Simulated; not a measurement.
## Run report: BSi₃H₉O, molecular dynamics (part 1 of 2)

The run: molecular dynamics of BSi₃H₉O, SMILES O[SiH2]B([SiH3])[SiH3]. Method and program: RKS PBE/6-31G*.

The geometry comes from this level: PBE0-D4/def2-TZVP. Figures and captions count atoms from 1; the log counts them from 0 in places.

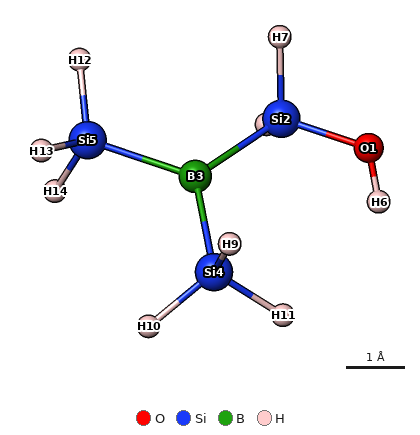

Figure 1. The structure as given in the input (ball-and-stick view, seen at a tilt; atoms are numbered from 1 in the order of the input). Bond lengths as drawn: B–Si 1.99 to 2.00 Å, H–O 0.96 Å, H–Si 1.49 to 1.50 Å and O–Si 1.65 Å.

Input
```yaml
crystal:
  periodic: [false, false, false]
  atoms:
    - {symbol: O, position_ang: [-2.433245, 0.985701, 1.224832]}
    - {symbol: Si, position_ang: [-1.367187, -0.277811, 1.201803]}
    - {symbol: B, position_ang: [0.206302, -0.095853, -0.009853]}
    - {symbol: Si, position_ang: [0.352572, 1.432683, -1.289329]}
    - {symbol: Si, position_ang: [1.648188, -1.483724, 0.008463]}
    - {symbol: H, position_ang: [-2.712286, 1.341729, 0.380071]}
    - {symbol: H, position_ang: [-0.946713, -0.450947, 2.616288]}
    - {symbol: H, position_ang: [-2.032933, -1.544234, 0.753113]}
    - {symbol: H, position_ang: [1.001639, 2.509202, -0.480158]}
    - {symbol: H, position_ang: [1.191930, 1.179390, -2.491610]}
    - {symbol: H, position_ang: [-0.969655, 1.951794, -1.745879]}
    - {symbol: H, position_ang: [1.664831, -2.368708, 1.204942]}
    - {symbol: H, position_ang: [3.000005, -0.877627, -0.150293]}
    - {symbol: H, position_ang: [1.383650, -2.330797, -1.193790]}
basis:
  gaussian: {orbitals: "6-31G*"}
hamiltonian: {xc: {name: PBE}}
md: {timestep: 0.5 fs, n_steps: 50, ensemble: nvt_langevin, temperature: 1000, initial_velocities: maxwell_boltzmann, friction: 0.01, seed: 394}
```

Launched with:
```bash
dft run in.yaml --threads 4 --pin off --events-out ev --progress --plain --max-ram 10444MiB
```

What the program printed
```
Functional definition: PBE
  name "PBE"
  cite "Perdew, Burke & Ernzerhof, Phys. Rev. Lett. 77, 3865 (1996) doi:10.1103/PhysRevLett.77.3865"
  parent pbe
  parameter kappa = 0.804
  parameter beta = 0.06672455060314922
  exchange = pbe_x(kappa = kappa, mu = beta*pi^2/3)
  correlation = pbe_c(beta = beta)
1298 factors; their error is unknown
mean field evaluation 1: about -26478.6019 eV, gradient 5.5e1 eV
mean field evaluation 2: about -26413.3494 eV, gradient 1.5e2 eV
mean field evaluation 4: about -26484.0446 eV, gradient 1.3e1 eV
mean field evaluation 8: about -26484.6189 eV, gradient 2.4e-1 eV
mean field evaluation 16: about -26484.4994 eV, gradient 8.9e-5 eV
mean field -26484.49944669 eV, -973.2874028274 hartree, gradient 2.3e-5 eV, S^2 0.000000; 0 other end points of the search recorded, 0 dependent functions left out
the calculation of the forces begins
reference -26484.49949458 eV, -973.2874045873 hartree; 32, 32 occupied and 73, 73 virtual orbitals, 1298 factors
md step     0: t =     0.00 fs  T =   928.6 K  F+E_penalty+E_count = -26484.49944669 eV  E_kin = 1.680380 eV  (27 SCF iters)
these checks for a lower state are left out or cut short: starts, cluster_reference, orbital_swaps, neighbouring_geometries, increment
1298 factors; their error is unknown
mean field -26484.49607093 eV, -973.2872787706 hartree, gradient 2.3e-5 eV, S^2 0.000000; 0 other end points of the search recorded, 0 dependent functions left out
the calculation of the forces begins
reference -26484.49611873 eV, -973.2872805270 hartree; 32, 32 occupied and 73, 73 virtual orbitals, 1298 factors
md step     1: t =     0.50 fs  T =   940.3 K  F+E_penalty+E_count = -26484.49607093 eV  E_kin = 1.701595 eV  (27 SCF iters)
[... from here on the SCF iterations and repeated set-up lines of each step are left out, up to the last step ...]
md step     2: t =     1.00 fs  T =   918.5 K  F+E_penalty+E_count = -26484.43779364 eV  E_kin = 1.662132 eV  (27 SCF iters)
md step     3: t =     1.50 fs  T =   824.6 K  F+E_penalty+E_count = -26484.34685877 eV  E_kin = 1.492262 eV  (27 SCF iters)
md step     4: t =     2.00 fs  T =   758.8 K  F+E_penalty+E_count = -26484.24844868 eV  E_kin = 1.373196 eV  (27 SCF iters)
md step     5: t =     2.50 fs  T =   697.2 K  F+E_penalty+E_count = -26484.16656826 eV  E_kin = 1.261594 eV  (28 SCF iters)
md step     6: t =     3.00 fs  T =   696.9 K  F+E_penalty+E_count = -26484.10433144 eV  E_kin = 1.261130 eV  (29 SCF iters)
md step     7: t =     3.50 fs  T =   653.4 K  F+E_penalty+E_count = -26484.05790139 eV  E_kin = 1.182498 eV  (28 SCF iters)
md step     8: t =     4.00 fs  T =   633.5 K  F+E_penalty+E_count = -26484.03475225 eV  E_kin = 1.146335 eV  (28 SCF iters)
md step     9: t =     4.50 fs  T =   598.5 K  F+E_penalty+E_count = -26484.03337763 eV  E_kin = 1.083017 eV  (28 SCF iters)
md step    10: t =     5.00 fs  T =   596.7 K  F+E_penalty+E_count = -26484.04184650 eV  E_kin = 1.079762 eV  (29 SCF iters)
md step    11: t =     5.50 fs  T =   581.3 K  F+E_penalty+E_count = -26484.04063137 eV  E_kin = 1.051895 eV  (28 SCF iters)
md step    12: t =     6.00 fs  T =   556.0 K  F+E_penalty+E_count = -26484.01852657 eV  E_kin = 1.006106 eV  (29 SCF iters)
md step    13: t =     6.50 fs  T =   571.5 K  F+E_penalty+E_count = -26483.98362879 eV  E_kin = 1.034251 eV  (28 SCF iters)
md step    14: t =     7.00 fs  T =   567.7 K  F+E_penalty+E_count = -26483.95542976 eV  E_kin = 1.027250 eV  (28 SCF iters)
md step    15: t =     7.50 fs  T =   575.3 K  F+E_penalty+E_count = -26483.95234278 eV  E_kin = 1.041134 eV  (28 SCF iters)
md step    16: t =     8.00 fs  T =   659.5 K  F+E_penalty+E_count = -26483.97581037 eV  E_kin = 1.193498 eV  (27 SCF iters)
md step    17: t =     8.50 fs  T =   658.2 K  F+E_penalty+E_count = -26484.00467830 eV  E_kin = 1.191191 eV  (27 SCF iters)
md step    18: t =     9.00 fs  T =   639.7 K  F+E_penalty+E_count = -26484.01538386 eV  E_kin = 1.157604 eV  (27 SCF iters)
md step    19: t =     9.50 fs  T =   658.9 K  F+E_penalty+E_count = -26483.99653597 eV  E_kin = 1.192347 eV  (28 SCF iters)
md step    20: t =    10.00 fs  T =   661.7 K  F+E_penalty+E_count = -26483.94786530 eV  E_kin = 1.197365 eV  (28 SCF iters)
md step    21: t =    10.50 fs  T =   618.1 K  F+E_penalty+E_count = -26483.87958564 eV  E_kin = 1.118510 eV  (28 SCF iters)
md step    22: t =    11.00 fs  T =   591.6 K  F+E_penalty+E_count = -26483.80998354 eV  E_kin = 1.070517 eV  (28 SCF iters)
md step    23: t =    11.50 fs  T =   539.2 K  F+E_penalty+E_count = -26483.76494594 eV  E_kin = 0.975745 eV  (28 SCF iters)
md step    24: t =    12.00 fs  T =   546.3 K  F+E_penalty+E_count = -26483.76149658 eV  E_kin = 0.988579 eV  (28 SCF iters)
md step    25: t =    12.50 fs  T =   623.4 K  F+E_penalty+E_count = -26483.79978864 eV  E_kin = 1.128056 eV  (29 SCF iters)
md step    26: t =    13.00 fs  T =   701.5 K  F+E_penalty+E_count = -26483.87142355 eV  E_kin = 1.269406 eV  (28 SCF iters)
md step    27: t =    13.50 fs  T =   738.6 K  F+E_penalty+E_count = -26483.95729777 eV  E_kin = 1.336612 eV  (27 SCF iters)
md step    28: t =    14.00 fs  T =   826.6 K  F+E_penalty+E_count = -26484.03902443 eV  E_kin = 1.495788 eV  (28 SCF iters)
md step    29: t =    14.50 fs  T =   868.5 K  F+E_penalty+E_count = -26484.10201739 eV  E_kin = 1.571665 eV  (28 SCF iters)
md step    30: t =    15.00 fs  T =   919.2 K  F+E_penalty+E_count = -26484.13199757 eV  E_kin = 1.663405 eV  (29 SCF iters)
md step    31: t =    15.50 fs  T =   948.4 K  F+E_penalty+E_count = -26484.11931263 eV  E_kin = 1.716212 eV  (29 SCF iters)
md step    32: t =    16.00 fs  T =   893.9 K  F+E_penalty+E_count = -26484.06611558 eV  E_kin = 1.617685 eV  (28 SCF iters)
md step    33: t =    16.50 fs  T =   844.7 K  F+E_penalty+E_count = -26484.00106029 eV  E_kin = 1.528593 eV  (28 SCF iters)
md step    34: t =    17.00 fs  T =   805.8 K  F+E_penalty+E_count = -26483.95165242 eV  E_kin = 1.458118 eV  (29 SCF iters)
md step    35: t =    17.50 fs  T =   834.5 K  F+E_penalty+E_count = -26483.91912658 eV  E_kin = 1.510196 eV  (29 SCF iters)
md step    36: t =    18.00 fs  T =   859.8 K  F+E_penalty+E_count = -26483.89921280 eV  E_kin = 1.555936 eV  (28 SCF iters)
md step    37: t =    18.50 fs  T =   888.6 K  F+E_penalty+E_count = -26483.87796265 eV  E_kin = 1.608048 eV  (29 SCF iters)
md step    38: t =    19.00 fs  T =   870.3 K  F+E_penalty+E_count = -26483.83658838 eV  E_kin = 1.574879 eV  (28 SCF iters)
md step    39: t =    19.50 fs  T =   807.9 K  F+E_penalty+E_count = -26483.78267745 eV  E_kin = 1.462060 eV  (29 SCF iters)
md step    40: t =    20.00 fs  T =   778.4 K  F+E_penalty+E_count = -26483.73060198 eV  E_kin = 1.408555 eV  (29 SCF iters)
md step    41: t =    20.50 fs  T =   803.3 K  F+E_penalty+E_count = -26483.68687105 eV  E_kin = 1.453634 eV  (30 SCF iters)
md step    42: t =    21.00 fs  T =   819.7 K  F+E_penalty+E_count = -26483.65823170 eV  E_kin = 1.483393 eV  (31 SCF iters)
md step    43: t =    21.50 fs  T =   804.9 K  F+E_penalty+E_count = -26483.65578300 eV  E_kin = 1.456558 eV  (30 SCF iters)
md step    44: t =    22.00 fs  T =   815.8 K  F+E_penalty+E_count = -26483.67699774 eV  E_kin = 1.476366 eV  (29 SCF iters)
md step    45: t =    22.50 fs  T =   854.0 K  F+E_penalty+E_count = -26483.71249393 eV  E_kin = 1.545346 eV  (30 SCF iters)
md step    46: t =    23.00 fs  T =   854.7 K  F+E_penalty+E_count = -26483.74990000 eV  E_kin = 1.546743 eV  (29 SCF iters)
md step    47: t =    23.50 fs  T =   902.7 K  F+E_penalty+E_count = -26483.77459683 eV  E_kin = 1.633481 eV  (30 SCF iters)
md step    48: t =    24.00 fs  T =   824.5 K  F+E_penalty+E_count = -26483.77338745 eV  E_kin = 1.492087 eV  (30 SCF iters)
md step    49: t =    24.50 fs  T =   818.9 K  F+E_penalty+E_count = -26483.73947281 eV  E_kin = 1.481913 eV  (28 SCF iters)
these checks for a lower state are left out or cut short: starts, cluster_reference, orbital_swaps, neighbouring_geometries, increment
1298 factors; their error is unknown
mean field -26483.66856784 eV, -973.2568685927 hartree, gradient 1.0e-5 eV, S^2 0.000000; 0 other end points of the search recorded, 0 dependent functions left out
the calculation of the forces begins
reference -26483.66861562 eV, -973.2568703488 hartree; 32, 32 occupied and 73, 73 virtual orbitals, 1298 factors
1298 factors; their error is unknown
mean field evaluation 416: about -26483.7866 eV, gradient 4.0e-1 eV
mean field -26483.66856784 eV, -973.2568685927 hartree, gradient 9.9e-6 eV, S^2 0.000000; 1 other end points of the search recorded, 0 dependent functions left out
the calculation of the forces begins
reference -26483.66861562 eV, -973.2568703488 hartree; 32, 32 occupied and 73, 73 virtual orbitals, 1298 factors
md step    50: t =    25.00 fs  T =   835.6 K  F+E_penalty+E_count = -26483.66856784 eV  E_kin = 1.512215 eV  (29 SCF iters)
```

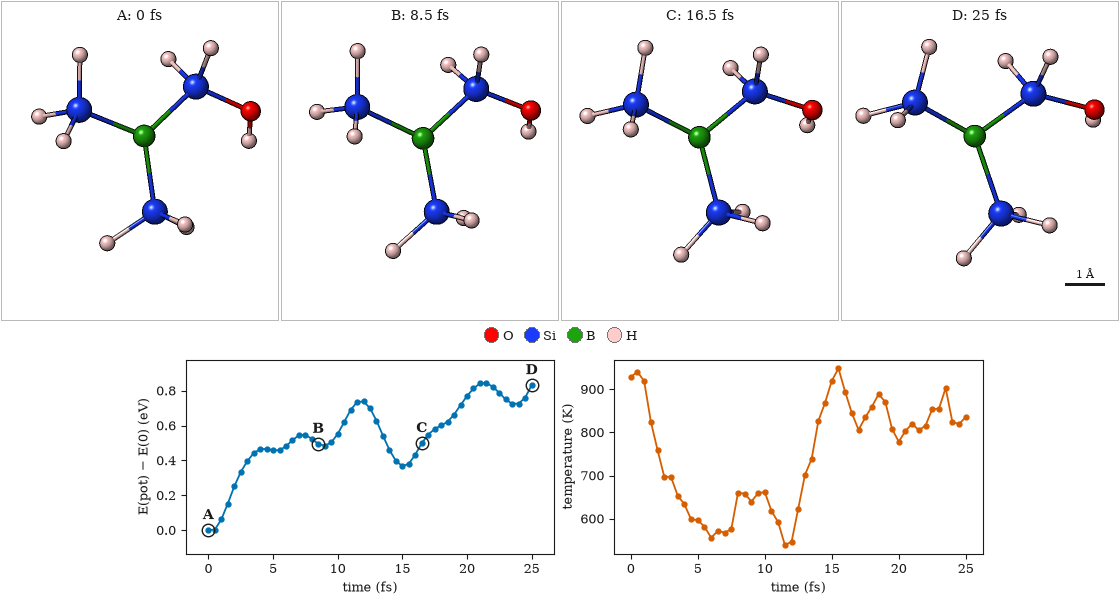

Figure 2. Frames of the molecular dynamics (ball-and-stick, seen at a tilt) above the curves, on which the letters mark them. The trajectory kept here has 51 frames over 25 fs. The temperature starts at 929 K, ranges from 539 to 948 K and averages 829 K over the second half. The potential energy ends 0.831 eV above its first value. After an unweighted best fit of the last frame on the first, the root-mean-square displacement is 0.43 Å.

```
Total energy: -26483.66861562 eV, -973.2568703488 hartree
Atom 0 at    -2.524080     0.940527     1.289978 Å, force     2.769432    -0.871650     0.662464 eV/Å
Atom 1 at    -1.236752    -0.246010     1.008790 Å, force    -2.148046    -0.230601     0.245403 eV/Å
Atom 2 at     0.357528    -0.261195    -0.185924 Å, force    -0.111153     2.649939    -0.509809 eV/Å
Atom 3 at     0.292224     1.646984    -1.164598 Å, force    -0.478421    -1.291290    -0.662746 eV/Å
Atom 4 at     1.659552    -1.737981    -0.069278 Å, force     0.982886    -0.066687     0.367273 eV/Å
Atom 5 at    -3.182609     0.936948     0.614064 Å, force    -1.170166     0.038580    -1.385455 eV/Å
Atom 6 at    -0.874591    -0.490209     2.406074 Å, force     0.442762    -0.128023     0.647041 eV/Å
Atom 7 at    -1.931506    -1.553276     0.542087 Å, force     0.138501     0.364680     0.052113 eV/Å
Atom 8 at     0.288753     2.817372    -0.243548 Å, force     0.229820     0.052227     0.267388 eV/Å
Atom 9 at     1.110279     1.910432    -2.416337 Å, force     0.125067     0.005389     0.389336 eV/Å
Atom 10 at    -1.132708     1.674406    -1.721411 Å, force     0.204156    -0.043965     0.120253 eV/Å
Atom 11 at     1.206036    -2.568950     1.093514 Å, force     0.161880    -0.443837    -0.177035 eV/Å
Atom 12 at     3.141486    -1.403298     0.153727 Å, force    -0.519833     0.455540     0.384434 eV/Å
Atom 13 at     2.021844    -2.433521    -1.329576 Å, force    -0.626885    -0.490300    -0.400660 eV/Å
Dipole moment:     0.002895    -0.108556    -0.237609 e Å
```

Trajectory as extended XYZ (Å, eV, eV/Å), 15 of the 51 frames kept, from step=0 to step=50
```
14
Properties=species:S:1:pos:R:3:forces:R:3 step=0 time_fs=0.0 energy=-26484.49945 temperature=928.6
O    -2.4332    0.9857    1.2248   -0.3783   0.4718   0.8560
Si   -1.3672   -0.2778    1.2018    0.4432  -0.3351  -0.2000
B     0.2063   -0.0959   -0.0099    0.0255  -0.0578   0.0133
Si    0.3526    1.4327   -1.2893   -0.0442  -0.2003   0.0672
Si    1.6482   -1.4837    0.0085   -0.1254   0.1470   0.0706
H    -2.7123    1.3417    0.3801   -0.2095   0.2595  -0.7458
H    -0.9467   -0.4509    2.6163    0.0566  -0.0433   0.2582
H    -2.0329   -1.5442    0.7531   -0.0756  -0.3074  -0.0674
H     1.0016    2.5092   -0.4802    0.0938   0.2056   0.1115
H     1.1919    1.1794   -2.4916    0.1526   0.0054  -0.2134
H    -0.9697    1.9518   -1.7459   -0.2100   0.1369  -0.0892
H     1.6648   -2.3687    1.2049    0.0310  -0.1818   0.1820
H     3.0000   -0.8776   -0.1503    0.2494   0.0615  -0.0435
H     1.3837   -2.3308   -1.1938   -0.0092  -0.1621  -0.1996
14
Properties=species:S:1:pos:R:3:forces:R:3 step=4 time_fs=2.0 energy=-26484.24845 temperature=758.8
O    -2.4338    0.9753    1.2358   -1.8832   2.0507  -2.0151
Si   -1.3589   -0.2651    1.1918    0.7015  -1.3519   0.1916
B     0.2020   -0.0862   -0.0275    0.2945  -0.4882   0.1525
Si    0.3508    1.4474   -1.2766    0.0612   0.3015   0.7597
Si    1.6504   -1.5069    0.0044   -0.5483  -0.1049  -0.5126
H    -2.8146    1.3250    0.3213    1.1383  -1.0617   2.4000
H    -0.8423   -0.4951    2.6374   -0.4367   0.1641  -0.6616
H    -2.0579   -1.5467    0.6782    0.2872   0.2353   0.2436
H     1.0064    2.5258   -0.3857   -0.3128  -0.2683  -0.3857
H     1.1558    1.2561   -2.4805    0.5390  -0.0595  -0.5792
H    -0.9880    1.8798   -1.7502   -0.3368   0.3330  -0.0443
H     1.6809   -2.4111    1.1960   -0.0370  -0.0846   0.0702
H     2.9819   -0.8209   -0.0635    0.1523  -0.1375  -0.2018
H     1.3321   -2.3921   -1.2435    0.3806   0.4720   0.5827
14
Properties=species:S:1:pos:R:3:forces:R:3 step=7 time_fs=3.5 energy=-26484.05790 temperature=653.4
O    -2.4376    0.9702    1.2378   -2.0055   2.0235  -1.9069
Si   -1.3515   -0.2558    1.1843    0.8355  -1.7909   0.2706
B     0.2012   -0.0790   -0.0452    0.4446  -0.8096   0.3154
Si    0.3481    1.4574   -1.2676    0.1450   0.4381   0.5966
Si    1.6520   -1.5240    0.0008   -0.5217  -0.0391  -0.7744
H    -2.8577    1.2861    0.3284    1.2453  -0.9676   2.3896
H    -0.7657   -0.5172    2.6345   -0.7090   0.2760  -0.9825
H    -2.0702   -1.5443    0.6365    0.4593   0.4715   0.4089
H     0.9838    2.5326   -0.3384   -0.3920  -0.3465  -0.5242
H     1.1473    1.3037   -2.4899    0.4906  -0.0122  -0.4301
H    -1.0102    1.8324   -1.7384   -0.3204   0.3975  -0.0301
H     1.6837   -2.4448    1.1852   -0.0697  -0.0172   0.0193
H     2.9893   -0.7847   -0.0055   -0.2033  -0.4149  -0.2908
H     1.3014   -2.4372   -1.2733    0.6013   0.7914   0.9387
```

Timing: the run behind this (14 atoms in its input) took 71 s on 4 threads of Arm Neoverse V2. The host was shared with other jobs. The program was a development build.
